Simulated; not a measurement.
## Run report: Al$_{2}$H$_{4}$O, molecular dynamics

System: Al$_{2}$H$_{4}$O, SMILES [AlH2][O][AlH2].
Method: RKS BLYP-d4/def2-SVP.

The geometry comes from this level: PBE0-D4/def2-TZVP.

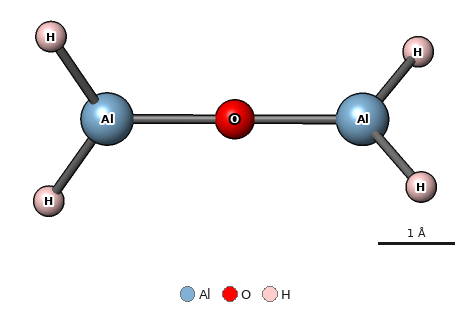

Fig. 1: The starting structure (ball-and-stick view, seen on its broad side). Sticks mark near contacts.

Input:
```yaml
crystal:
  periodic: [false, false, false]
  atoms:
    - {symbol: Al, position_ang: [-1.433725, 0.281979, -0.819936]}
    - {symbol: O, position_ang: [0.009263, -0.005481, -0.005915]}
    - {symbol: Al, position_ang: [1.451362, -0.300315, 0.807043]}
    - {symbol: H, position_ang: [-1.371799, 0.981867, -2.237497]}
    - {symbol: H, position_ang: [-2.787314, -0.160937, -0.130883]}
    - {symbol: H, position_ang: [1.995163, 0.804389, 1.800544]}
    - {symbol: H, position_ang: [2.198351, -1.669400, 0.540945]}
basis:
  gaussian: {orbitals: def2-SVP}
hamiltonian: {xc: {name: BLYP}, dispersion: d4}
md: {timestep: 1 fs, n_steps: 20, ensemble: nvt_nose_hoover, temperature: 1000, initial_velocities: maxwell_boltzmann, seed: 261}
```

Run as:
```bash
dft run in.yaml --threads 2 --pin off --events-out ev --progress --plain --max-ram 4352MiB
```

What the program printed:
```
Functional definition: BLYP
  name "BLYP"
  cite "Becke, Phys. Rev. A 38, 3098 (1988) doi:10.1103/PhysRevA.38.3098"
  cite "Lee, Yang & Parr, Phys. Rev. B 37, 785 (1988) doi:10.1103/PhysRevB.37.785"
  parameter beta = 0.0042
  parameter a = 0.04918
  parameter b = 0.132
  parameter c = 0.2533
  parameter d = 0.349
  exchange = b88_x(beta = beta)
  correlation = lyp_c(a = a, b = b, c = c, d = d)
761 factors; their error is unknown
mean field evaluation 1: about -15292.2996 eV, gradient 7.0e1 eV
mean field evaluation 2: about -15193.2543 eV, gradient 1.8e2 eV
mean field evaluation 4: about -15301.6910 eV, gradient 6.7e0 eV
mean field evaluation 8: about -15301.8989 eV, gradient 5.7e-2 eV
mean field -15301.86140211 eV, -562.3330345535 hartree, gradient 4.8e-5 eV, S^2 0.000000; 0 other end points of the search recorded, 0 dependent functions left out
the calculation of the forces begins
reference -15301.86177204 eV, -562.3330481479 hartree; 19, 19 occupied and 51, 51 virtual orbitals, 761 factors
md step     0: t =     0.00 fs  T =  1000.0 K  F+E_penalty+E_count = -15302.09443464 eV  E_kin = 0.646300 eV  conserved = -15301.44813464 eV  (22 SCF iters)
these checks for a lower state are left out or cut short: starts, cluster_reference, orbital_swaps, neighbouring_geometries, increment
761 factors; their error is unknown
mean field evaluation 16: about -15301.8126 eV, gradient 2.5e0 eV
mean field -15301.78962027 eV, -562.3303966195 hartree, gradient 1.9e-5 eV, S^2 0.000000; 0 other end points of the search recorded, 0 dependent functions left out
[... from here on the field's lines of each further geometry are left out, up to the last ...]
md step     1: t =     1.00 fs  T =   892.6 K  F+E_penalty+E_count = -15302.02387272 eV  E_kin = 0.576873 eV  conserved = -15301.44700116 eV  (24 SCF iters, 5 dispersion substeps)
md step     2: t =     2.00 fs  T =   638.7 K  F+E_penalty+E_count = -15301.85350952 eV  E_kin = 0.412779 eV  conserved = -15301.44074492 eV  (26 SCF iters, 5 dispersion substeps)
md step     3: t =     3.00 fs  T =   387.7 K  F+E_penalty+E_count = -15301.68357832 eV  E_kin = 0.250573 eV  conserved = -15301.43305132 eV  (25 SCF iters, 5 dispersion substeps)
md step     4: t =     4.00 fs  T =   307.7 K  F+E_penalty+E_count = -15301.62976213 eV  E_kin = 0.198892 eV  conserved = -15301.43096376 eV  (25 SCF iters, 5 dispersion substeps)
md step     5: t =     5.00 fs  T =   444.0 K  F+E_penalty+E_count = -15301.72312749 eV  E_kin = 0.286958 eV  conserved = -15301.43634988 eV  (25 SCF iters, 5 dispersion substeps)
md step     6: t =     6.00 fs  T =   682.7 K  F+E_penalty+E_count = -15301.88421217 eV  E_kin = 0.441234 eV  conserved = -15301.44332835 eV  (26 SCF iters, 5 dispersion substeps)
md step     7: t =     7.00 fs  T =   864.1 K  F+E_penalty+E_count = -15302.00430846 eV  E_kin = 0.558468 eV  conserved = -15301.44645384 eV  (26 SCF iters, 5 dispersion substeps)
md step     8: t =     8.00 fs  T =   901.0 K  F+E_penalty+E_count = -15302.02683664 eV  E_kin = 0.582286 eV  conserved = -15301.44548123 eV  (26 SCF iters, 5 dispersion substeps)
md step     9: t =     9.00 fs  T =   799.0 K  F+E_penalty+E_count = -15301.95786254 eV  E_kin = 0.516407 eV  conserved = -15301.44270441 eV  (26 SCF iters, 5 dispersion substeps)
md step    10: t =    10.00 fs  T =   614.8 K  F+E_penalty+E_count = -15301.83567955 eV  E_kin = 0.397375 eV  conserved = -15301.43983795 eV  (26 SCF iters, 5 dispersion substeps)
md step    11: t =    11.00 fs  T =   415.5 K  F+E_penalty+E_count = -15301.70414217 eV  E_kin = 0.268523 eV  conserved = -15301.43738421 eV  (27 SCF iters, 5 dispersion substeps)
md step    12: t =    12.00 fs  T =   261.1 K  F+E_penalty+E_count = -15301.60214702 eV  E_kin = 0.168741 eV  conserved = -15301.43534793 eV  (27 SCF iters, 5 dispersion substeps)
md step    13: t =    13.00 fs  T =   200.2 K  F+E_penalty+E_count = -15301.56138612 eV  E_kin = 0.129383 eV  conserved = -15301.43408861 eV  (27 SCF iters, 5 dispersion substeps)
md step    14: t =    14.00 fs  T =   261.0 K  F+E_penalty+E_count = -15301.60091525 eV  E_kin = 0.168716 eV  conserved = -15301.43445214 eV  (27 SCF iters, 5 dispersion substeps)
md step    15: t =    15.00 fs  T =   434.4 K  F+E_penalty+E_count = -15301.71517734 eV  E_kin = 0.280778 eV  conserved = -15301.43693934 eV  (27 SCF iters, 5 dispersion substeps)
md step    16: t =    16.00 fs  T =   662.7 K  F+E_penalty+E_count = -15301.86627060 eV  E_kin = 0.428296 eV  conserved = -15301.44100647 eV  (26 SCF iters, 5 dispersion substeps)
md step    17: t =    17.00 fs  T =   851.9 K  F+E_penalty+E_count = -15301.99213995 eV  E_kin = 0.550611 eV  conserved = -15301.44527330 eV  (25 SCF iters, 5 dispersion substeps)
md step    18: t =    18.00 fs  T =   907.0 K  F+E_penalty+E_count = -15302.02944822 eV  E_kin = 0.586222 eV  conserved = -15301.44781736 eV  (26 SCF iters, 5 dispersion substeps)
md step    19: t =    19.00 fs  T =   780.3 K  F+E_penalty+E_count = -15301.94522100 eV  E_kin = 0.504312 eV  conserved = -15301.44632562 eV  (26 SCF iters, 5 dispersion substeps)
the calculation of the forces begins
reference -15301.54088104 eV, -562.3212556215 hartree; 19, 19 occupied and 51, 51 virtual orbitals, 761 factors
761 factors; their error is unknown
mean field evaluation 192: about -15301.5405 eV, gradient 3.4e-5 eV
mean field -15301.54051186 eV, -562.3212420540 hartree, gradient 2.1e-5 eV, S^2 0.000000; 1 other end points of the search recorded, 0 dependent functions left out
the calculation of the forces begins
reference -15301.54088104 eV, -562.3212556215 hartree; 19, 19 occupied and 51, 51 virtual orbitals, 761 factors
md step    20: t =    20.00 fs  T =   521.1 K  F+E_penalty+E_count = -15301.77064426 eV  E_kin = 0.336801 eV  conserved = -15301.43991649 eV  (25 SCF iters, 5 dispersion substeps)
```

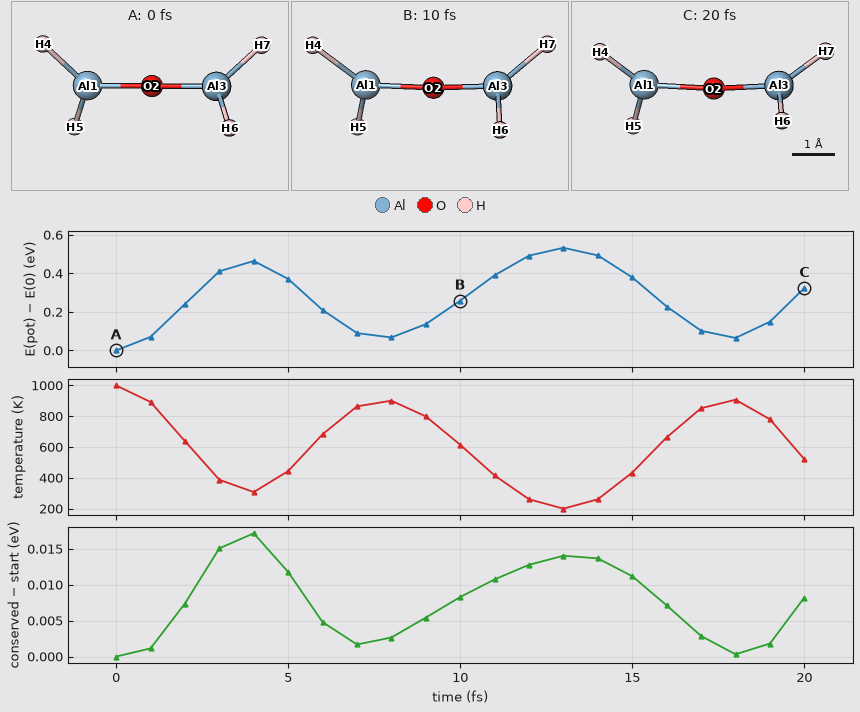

Fig. 2: Frames of the molecular dynamics (ball-and-stick, seen at a tilt) above the curves, on which the letters mark them. The trajectory kept here has 21 frames over 20 fs. The temperature starts at 1000 K, ranges from 200 to 1000 K and averages 537 K over the second half. The potential energy ends 0.324 eV above its first value. The conserved quantity stays within 0.017 eV. After an unweighted best fit of the last frame on the first, the root-mean-square displacement is 0.16 Å.

```
Total energy: -15301.77101345 eV, -562.3297128315 hartree
Atom 0 at    -1.467589     0.327371    -0.879599 Å, force    -0.313765    -1.698766     2.769332 eV/Å
Atom 1 at    -0.063063    -0.110382     0.070336 Å, force     0.581588     0.138963    -0.320782 eV/Å
Atom 2 at     1.530967    -0.293480     0.820743 Å, force    -2.301134     0.523101    -0.935032 eV/Å
Atom 3 at    -1.455908     1.131620    -2.113790 Å, force     0.212429     1.004780    -1.586329 eV/Å
Atom 4 at    -2.860380    -0.248829    -0.170723 Å, force     0.569431     0.323086    -0.470648 eV/Å
Atom 5 at     2.002935     0.923403     1.563844 Å, force     0.528762     1.064194     0.707334 eV/Å
Atom 6 at     2.271360    -1.583274     0.713830 Å, force     0.722689    -1.355358    -0.163874 eV/Å
Dipole moment:     0.158833     0.036803    -0.104996 e Å
```

Trajectory as extended XYZ (Å, eV, eV/Å), 21 frames, from step=0 to step=20:
```
7
Properties=species:S:1:pos:R:3:forces:R:3 step=0 time_fs=0.0 energy=-15302.09444 temperature=1000.0
Al   -1.4337    0.2820   -0.8199   -0.8724   0.1741  -0.4920
O     0.0093   -0.0055   -0.0059    0.0004   0.0035   0.0005
Al    1.4514   -0.3003    0.8070    0.8720  -0.1779   0.4914
H    -1.3718    0.9819   -2.2375    0.0079   0.0514  -0.1012
H    -2.7873   -0.1609   -0.1309   -0.0959  -0.0333   0.0519
H     1.9952    0.8044    1.8005    0.0365   0.0818   0.0700
H     2.1984   -1.6694    0.5409    0.0515  -0.0997  -0.0205
7
Properties=species:S:1:pos:R:3:forces:R:3 step=1 time_fs=1.0 energy=-15302.02387 temperature=892.6
Al   -1.4334    0.2857   -0.8261   -1.1425  -0.3931   0.6370
O     0.0073   -0.0112    0.0009   -0.1493   0.0294  -0.1449
Al    1.4556   -0.3007    0.8073    0.2754   0.0342   0.2271
H    -1.3882    0.9702   -2.1858    0.0522   0.4408  -0.8829
H    -2.8103   -0.1767   -0.1077    0.2789   0.0995  -0.1683
H     1.9657    0.7950    1.7607    0.2801   0.5117   0.4665
H     2.1757   -1.6304    0.5544    0.4052  -0.7225  -0.1345
7
Properties=species:S:1:pos:R:3:forces:R:3 step=2 time_fs=2.0 energy=-15301.85351 temperature=638.7
Al   -1.4335    0.2892   -0.8319   -1.3077  -0.9600   1.7445
O     0.0052   -0.0169    0.0077   -0.2905   0.0534  -0.2890
Al    1.4600   -0.3011    0.8076   -0.3071   0.2549  -0.0230
H    -1.4041    0.9628   -2.1425    0.0823   0.8529  -1.6790
H    -2.8305   -0.1915   -0.0861    0.5633   0.2069  -0.3488
H     1.9389    0.7904    1.7254    0.5041   0.9358   0.8363
H     2.1570   -1.5984    0.5666    0.7557  -1.3440  -0.2410
7
Properties=species:S:1:pos:R:3:forces:R:3 step=3 time_fs=3.0 energy=-15301.68358 temperature=387.7
Al   -1.4340    0.2924   -0.8372   -1.3686  -1.3916   2.5677
O     0.0029   -0.0225    0.0142   -0.4114   0.0737  -0.4231
Al    1.4643   -0.3013    0.8079   -0.7340   0.4286  -0.1964
H    -1.4192    0.9635   -2.1153    0.0942   1.1583  -2.2385
H    -2.8454   -0.2043   -0.0678    0.7534   0.2852  -0.4836
H     1.9170    0.7948    1.6981    0.6580   1.2335   1.0815
H     2.1454   -1.5792    0.5765    1.0086  -1.7877  -0.3076
7
Properties=species:S:1:pos:R:3:forces:R:3 step=4 time_fs=4.0 energy=-15301.62976 temperature=307.7
Al   -1.4351    0.2951   -0.8416   -1.3473  -1.5507   2.8611
O     0.0004   -0.0281    0.0206   -0.5013   0.0888  -0.5385
Al    1.4683   -0.3015    0.8082   -0.8847   0.4987  -0.2450
H    -1.4334    0.9753   -2.1095    0.0948   1.2208  -2.3204
H    -2.8531   -0.2144   -0.0542    0.8576   0.3353  -0.5737
H     1.9013    0.8111    1.6811    0.7053   1.2920   1.1236
H     2.1436   -1.5771    0.5834    1.0756  -1.8848  -0.3071
7
Properties=species:S:1:pos:R:3:forces:R:3 step=5 time_fs=5.0 energy=-15301.72313 temperature=444.0
Al   -1.4366    0.2972   -0.8449   -1.2706  -1.4001   2.5841
O    -0.0024   -0.0336    0.0266   -0.5529   0.0980  -0.6284
Al    1.4720   -0.3014    0.8084   -0.7413   0.4524  -0.1649
H    -1.4467    0.9988   -2.1260    0.0980   1.0029  -1.8861
H    -2.8525   -0.2213   -0.0461    0.8851   0.3591  -0.6216
H     1.8924    0.8397    1.6749    0.6466   1.0780   0.9550
H     2.1520   -1.5931    0.5874    0.9350  -1.5902  -0.2382
7
Properties=species:S:1:pos:R:3:forces:R:3 step=6 time_fs=6.0 energy=-15301.88421 temperature=682.7
Al   -1.4386    0.2989   -0.8473   -1.1512  -1.0340   1.9351
O    -0.0055   -0.0391    0.0322   -0.5639   0.1019  -0.6895
Al    1.4754   -0.3012    0.8085   -0.4022   0.3330   0.0007
H    -1.4590    1.0319   -2.1605    0.1118   0.5995  -1.1357
H    -2.8435   -0.2247   -0.0439    0.8395   0.3568  -0.6277
H     1.8897    0.8786    1.6778    0.5180   0.6621   0.6447
H     2.1694   -1.6243    0.5891    0.6480  -1.0193  -0.1276
7
Properties=species:S:1:pos:R:3:forces:R:3 step=7 time_fs=7.0 energy=-15302.00431 temperature=864.1
Al   -1.4410    0.3001   -0.8490   -0.9818  -0.5933   1.1786
O    -0.0090   -0.0446    0.0374   -0.5365   0.1015  -0.7224
Al    1.4787   -0.3009    0.8086   -0.0105   0.2027   0.1901
H    -1.4703    1.0708   -2.2059    0.1340   0.1543  -0.3372
H    -2.8265   -0.2247   -0.0477    0.7171   0.3263  -0.5891
H     1.8920    0.9238    1.6868    0.3660   0.1681   0.2908
H     2.1930   -1.6652    0.5896    0.3115  -0.3596  -0.0110
7
Properties=species:S:1:pos:R:3:forces:R:3 step=8 time_fs=8.0 energy=-15302.02684 temperature=901.0
Al   -1.4437    0.3012   -0.8503   -0.7447  -0.1756   0.4857
O    -0.0128   -0.0499    0.0422   -0.4762   0.0982  -0.7307
Al    1.4819   -0.3005    0.8087    0.3249   0.1027   0.3540
H    -1.4803    1.1111   -2.2545    0.1577  -0.2316   0.3345
H    -2.8025   -0.2216   -0.0572    0.5103   0.2634  -0.5003
H     1.8977    0.9707    1.6987    0.2252  -0.2963  -0.0300
H     2.2196   -1.7097    0.5900    0.0029   0.2392   0.0869
7
Properties=species:S:1:pos:R:3:forces:R:3 step=9 time_fs=9.0 energy=-15301.95786 temperature=799.0
Al   -1.4468    0.3022   -0.8514   -0.4262   0.1847  -0.0898
O    -0.0169   -0.0552    0.0465   -0.3896   0.0934  -0.7194
Al    1.4853   -0.3000    0.8090    0.5539   0.0437   0.4674
H    -1.4889    1.1493   -2.2999    0.1777  -0.5204   0.8231
H    -2.7737   -0.2160   -0.0715    0.2134   0.1644  -0.3570
H     1.9056    1.0148    1.7103    0.1119  -0.6715  -0.2807
H     2.2462   -1.7518    0.5912   -0.2411   0.7057   0.1565
7
Properties=species:S:1:pos:R:3:forces:R:3 step=10 time_fs=10.0 energy=-15301.83568 temperature=614.8
Al   -1.4499    0.3033   -0.8525   -0.0274   0.4887  -0.5557
O    -0.0213   -0.0605    0.0504   -0.2840   0.0881  -0.6938
Al    1.4889   -0.2996    0.8095    0.6701   0.0196   0.5252
H    -1.4957    1.1825   -2.3375    0.1922  -0.7145   1.1409
H    -2.7428   -0.2088   -0.0891   -0.1674   0.0298  -0.1618
H     1.9146    1.0525    1.7192    0.0297  -0.9393  -0.4535
H     2.2705   -1.7872    0.5939   -0.4133   1.0276   0.1987
7
Properties=species:S:1:pos:R:3:forces:R:3 step=11 time_fs=11.0 energy=-15301.70414 temperature=415.5
Al   -1.4531    0.3045   -0.8539    0.4234   0.7419  -0.9270
O    -0.0258   -0.0657    0.0539   -0.1666   0.0833  -0.6584
Al    1.4928   -0.2991    0.8101    0.6869   0.0192   0.5326
H    -1.5006    1.2088   -2.3642    0.2016  -0.8303   1.3225
H    -2.7136   -0.2013   -0.1084   -0.6001  -0.1300   0.0679
H     1.9239    1.0811    1.7238   -0.0239  -1.1049  -0.5560
H     2.2909   -1.8128    0.5985   -0.5212   1.2208   0.2184
7
Properties=species:S:1:pos:R:3:forces:R:3 step=12 time_fs=12.0 energy=-15301.60215 temperature=261.1
Al   -1.4561    0.3060   -0.8556    0.8627   0.9362  -1.1966
O    -0.0304   -0.0709    0.0570   -0.0447   0.0796  -0.6173
Al    1.4968   -0.2986    0.8110    0.6241   0.0324   0.4989
H    -1.5037    1.2272   -2.3782    0.2073  -0.8866   1.4034
H    -2.6900   -0.1951   -0.1270   -1.0165  -0.2890   0.2924
H     1.9329    1.0992    1.7230   -0.0546  -1.1851  -0.6022
H     2.3063   -1.8267    0.6052   -0.5782   1.3125   0.2214
7
Properties=species:S:1:pos:R:3:forces:R:3 step=13 time_fs=13.0 energy=-15301.56139 temperature=200.2
Al   -1.4588    0.3079   -0.8577    1.1974   1.0452  -1.3301
O    -0.0350   -0.0760    0.0597    0.0750   0.0778  -0.5739
Al    1.5011   -0.2981    0.8120    0.4997   0.0520   0.4325
H    -1.5047    1.2371   -2.3787    0.2105  -0.8973   1.4090
H    -2.6762   -0.1916   -0.1428   -1.3189  -0.4080   0.4550
H     1.9414    1.1060    1.7165   -0.0673  -1.1962  -0.6048
H     2.3161   -1.8280    0.6141   -0.5963   1.3265   0.2121
7
Properties=species:S:1:pos:R:3:forces:R:3 step=14 time_fs=14.0 energy=-15301.60092 temperature=261.0
Al   -1.4611    0.3101   -0.8603    1.3382   1.0323  -1.2800
O    -0.0396   -0.0810    0.0620    0.1870   0.0785  -0.5310
Al    1.5056   -0.2976    0.8132    0.3207   0.0749   0.3374
H    -1.5038    1.2384   -2.3658    0.2121  -0.8644   1.3446
H    -2.6750   -0.1920   -0.1542   -1.4165  -0.4487   0.5041
H     1.9493    1.1013    1.7042   -0.0630  -1.1411  -0.5674
H     2.3202   -1.8166    0.6249   -0.5784   1.2685   0.1923
7
Properties=species:S:1:pos:R:3:forces:R:3 step=15 time_fs=15.0 energy=-15301.71518 temperature=434.4
Al   -1.4629    0.3127   -0.8633    1.2504   0.8701  -1.0133
O    -0.0441   -0.0861    0.0641    0.2867   0.0821  -0.4907
Al    1.5102   -0.2971    0.8145    0.0804   0.1028   0.2106
H    -1.5008    1.2315   -2.3399    0.2119  -0.7758   1.1922
H    -2.6873   -0.1967   -0.1609   -1.2760  -0.3953   0.4236
H     1.9566    1.0856    1.6864   -0.0375  -1.0064  -0.4831
H     2.3188   -1.7930    0.6377   -0.5159   1.1224   0.1606
7
Properties=species:S:1:pos:R:3:forces:R:3 step=16 time_fs=16.0 energy=-15301.86627 temperature=662.7
Al   -1.4643    0.3156   -0.8667    0.9773   0.5554  -0.5304
O    -0.0484   -0.0910    0.0658    0.3718   0.0889  -0.4541
Al    1.5149   -0.2965    0.8159   -0.2375   0.1413   0.0460
H    -1.4958    1.2171   -2.3026    0.2095  -0.6103   0.9201
H    -2.7119   -0.2053   -0.1635   -0.9437  -0.2649   0.2443
H     1.9635    1.0603    1.6639    0.0165  -0.7712  -0.3409
H     2.3125   -1.7586    0.6519   -0.3939   0.8608   0.1150
7
Properties=species:S:1:pos:R:3:forces:R:3 step=17 time_fs=17.0 energy=-15301.99214 temperature=851.9
Al   -1.4653    0.3187   -0.8703    0.6121   0.1041   0.1438
O    -0.0525   -0.0960    0.0673    0.4418   0.0989  -0.4209
Al    1.5194   -0.2959    0.8173   -0.6493   0.1986  -0.1617
H    -1.4887    1.1968   -2.2565    0.2053  -0.3449   0.4947
H    -2.7456   -0.2163   -0.1637   -0.5156  -0.0961   0.0235
H     1.9706    1.0276    1.6382    0.1050  -0.4214  -0.1341
H     2.3023   -1.7160    0.6673   -0.1993   0.4608   0.0546
7
Properties=species:S:1:pos:R:3:forces:R:3 step=18 time_fs=18.0 energy=-15302.02945 temperature=907.0
Al   -1.4661    0.3218   -0.8739    0.2454  -0.4593   0.9747
O    -0.0563   -0.1008    0.0686    0.4979   0.1114  -0.3895
Al    1.5238   -0.2952    0.8186   -1.1596   0.2834  -0.4103
H    -1.4797    1.1732   -2.2056    0.2013   0.0352  -0.1027
H    -2.7842   -0.2283   -0.1637   -0.0861   0.0723  -0.1864
H     1.9787    0.9909    1.6112    0.2296   0.0381   0.1324
H     2.2903   -1.6690    0.6832    0.0715  -0.0811  -0.0181
7
Properties=species:S:1:pos:R:3:forces:R:3 step=19 time_fs=19.0 energy=-15301.94522 temperature=780.3
Al   -1.4668    0.3248   -0.8771   -0.0688  -1.0918   1.8982
O    -0.0599   -0.1056    0.0696    0.5433   0.1252  -0.3573
Al    1.5277   -0.2944    0.8198   -1.7397   0.3974  -0.6822
H    -1.4688    1.1500   -2.1557    0.2019   0.5129  -0.8407
H    -2.8236   -0.2396   -0.1655    0.2838   0.2155  -0.3544
H     1.9890    0.9544    1.5855    0.3807   0.5651   0.4320
H     2.2789   -1.6227    0.6990    0.3989  -0.7243  -0.0955
7
Properties=species:S:1:pos:R:3:forces:R:3 step=20 time_fs=20.0 energy=-15301.77064 temperature=521.1
Al   -1.4676    0.3274   -0.8796   -0.3138  -1.6988   2.7693
O    -0.0631   -0.1104    0.0703    0.5816   0.1390  -0.3208
Al    1.5310   -0.2935    0.8207   -2.3011   0.5231  -0.9350
H    -1.4559    1.1316   -2.1138    0.2124   1.0048  -1.5863
H    -2.8604   -0.2488   -0.1707    0.5694   0.3231  -0.4706
H     2.0029    0.9234    1.5638    0.5288   1.0642   0.7073
H     2.2714   -1.5833    0.7138    0.7227  -1.3554  -0.1639
```

Summary:

```tsv
quantity	value
outcome	finished
mean temperature over the second half	537 K
trajectory	20 steps, 20 fs
ensemble	nvt_nose_hoover
temperature in the input	1000 K
time step	1 fs
potential energy (last step)	−15301.7710 eV
mean-field energy (last step)	−15301.5409 eV
dispersion energy (last step)	−0.2301 eV
SCF solution under orbital rotations (last step)	stable
largest force (length of the vector) (last step)	3.264 eV/Å
dipole moment (last step)	0.93 D
hardware	2 threads of Arm Neoverse V1, 23 GiB of memory available, shared host
wall time	20 s (CPU time 38 s)
peak memory	0.34 GiB
```

So short a trajectory is not equilibrated. The mean temperature stays far from the 1000 K of the thermostat over the second half: the run isn't equilibrated.
